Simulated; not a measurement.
# Structure of NaAsF₆

NaAsF₆ in the cubic space group Fm3̄m, a = 8.105 Å. Cell and atoms were relaxed with PBEsol.

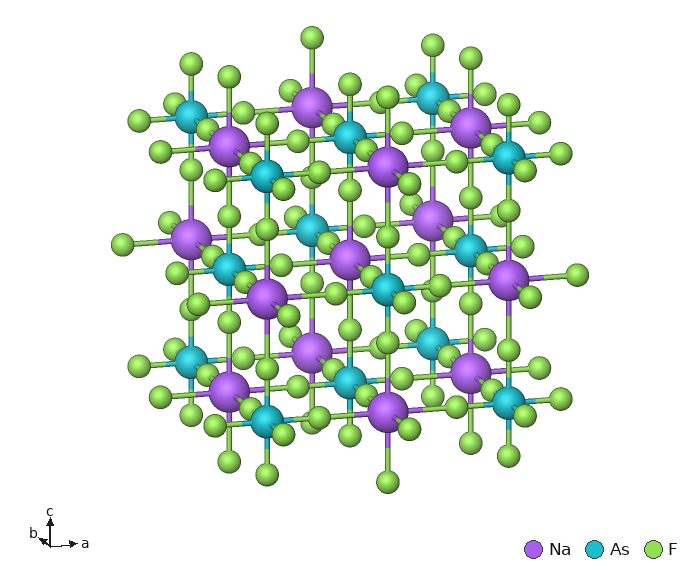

Atoms beyond the cell are drawn where they complete the neighbours of those inside.

Around each Na lie six F, at the corners of a regular octahedron, 2.30 Å away. Around each As lie six F, at the corners of a regular octahedron, 1.75 Å away. No two NaF₆ octahedra have an atom in common. No two AsF₆ octahedra have an atom in common. Each F is bound to one As and one Na. The bonds link all atoms into one three-dimensional net.

The conventional cell holds 4 formula units in 532.4 Å³, which makes a density of 2.64 g/cm³. The structure is taken as given: this run doesn't tell whether it is the form that the compound takes at room conditions.

Measured cost: 8.7 s on 4 threads of Arm Neoverse V1, shared host (cell relaxation, PBEsol, NaAsF6, 8 atoms, k-mesh 6×6×6, cutoff 420 eV).
